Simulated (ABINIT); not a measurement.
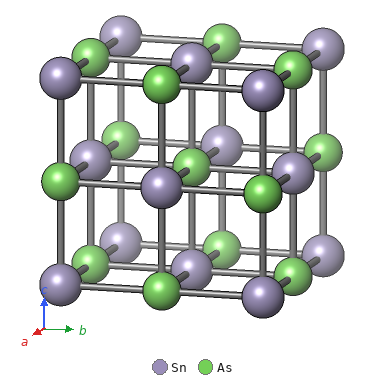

System: SnAs, space group Fm-3m (No. 225). The picture shows the conventional cell.

Structure:
```cif
data_structure
_symmetry_space_group_name_H-M 'P 1'
_symmetry_Int_Tables_number 1
_cell_length_a 4.0171
_cell_length_b 4.0171
_cell_length_c 4.0171
_cell_angle_alpha 60.000
_cell_angle_beta 60.000
_cell_angle_gamma 60.000
_cell_volume 45.84
loop_
_atom_site_label
_atom_site_type_symbol
_atom_site_fract_x
_atom_site_fract_y
_atom_site_fract_z
_atom_site_occupancy
Sn1 Sn 0.00000 0.00000 0.00000 1
As1 As 0.50000 0.50000 0.50000 1
```

Calculation (ABINIT 10.8.3): plane-wave DFT, no spin polarisation; energies at scaled volumes of the given cell, shape and fractions fixed, counted from the fit's minimum, third-order Birch-Murnaghan fit. Level: PBEsol.

- k mesh: 8×8×8
- occupations: Fermi–Dirac
- smearing width: 0.05 eV
- potentials: JTH PAW PBE v2.0 sp
- wave cutoff: 408.2 eV
- program settings: ecut fine grid 816.342 eV

Predict the energy against volume. The volume takes the values 21.54, 22.00, 22.46, 22.92, 23.38, 23.84, 24.29 Å³/atom.

A third-order Birch–Murnaghan fit gives V0 = 23.41 Å³/atom, B0 = 72.8 GPa and B′ = 4.8. The energy is 39.52 meV/atom at volume 21.54 Å³/atom and 7.13 meV/atom at 24.29 Å³/atom; the lowest computed point is at volume 23.38 Å³/atom (0.01 meV/atom), in a single well.

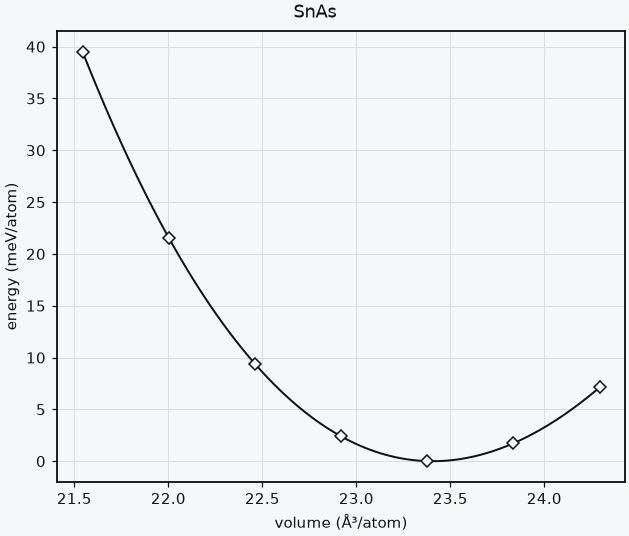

Limits of the calculation: pressures at fixed basis lie under the slope of the energies; the cutoff is too low for a sound stress, which is left out.

The PBEsol equation of state behind this (2 atoms in its input) needed 51 s (wall time) on one thread of Arm Neoverse V2. Command: `abinit run.abi > log 2>&1`. The host was shared, so the time is rough.
